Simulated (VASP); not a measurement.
# Which axis? Three views of CrO₂

CrO₂ in the tetragonal space group P4₂/mnm, a = 4.416 Å and c = 2.858 Å. The picture shows the structure after relaxing cell and atoms with PBEsol in VASP.

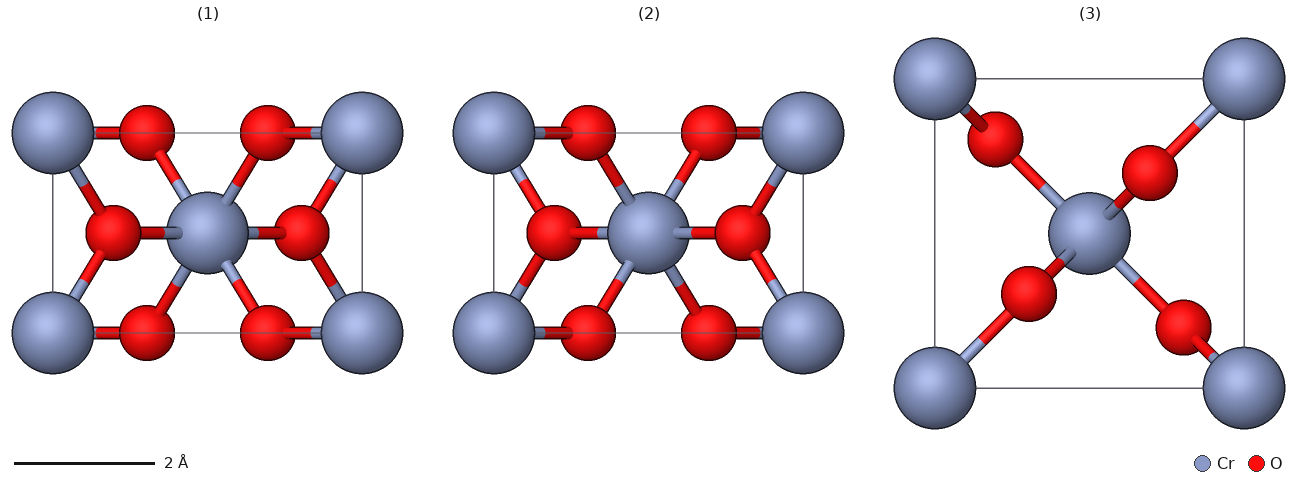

## Read from the plot

1. Which panel looks down c?

## Answers

1. Panel (3). Down c the outline of a tetragonal cell is a square, 4.42 Å on a side. The other two show rectangles of 4.42 by 2.86 Å.

Atoms that lie behind one another merge in such a view: the 15 balls drawn show at 11 places down a, 11 places down b and 9 places down c.

Cost of the run (VASP, cell relaxation, PBEsol, spin-polarised, CrO2, 6 atoms, k-mesh 6×6×10, cutoff 520 eV): 80 s of wall time on 8 MPI ranks of AMD EPYC 7R43 (Zen 3), shared host.
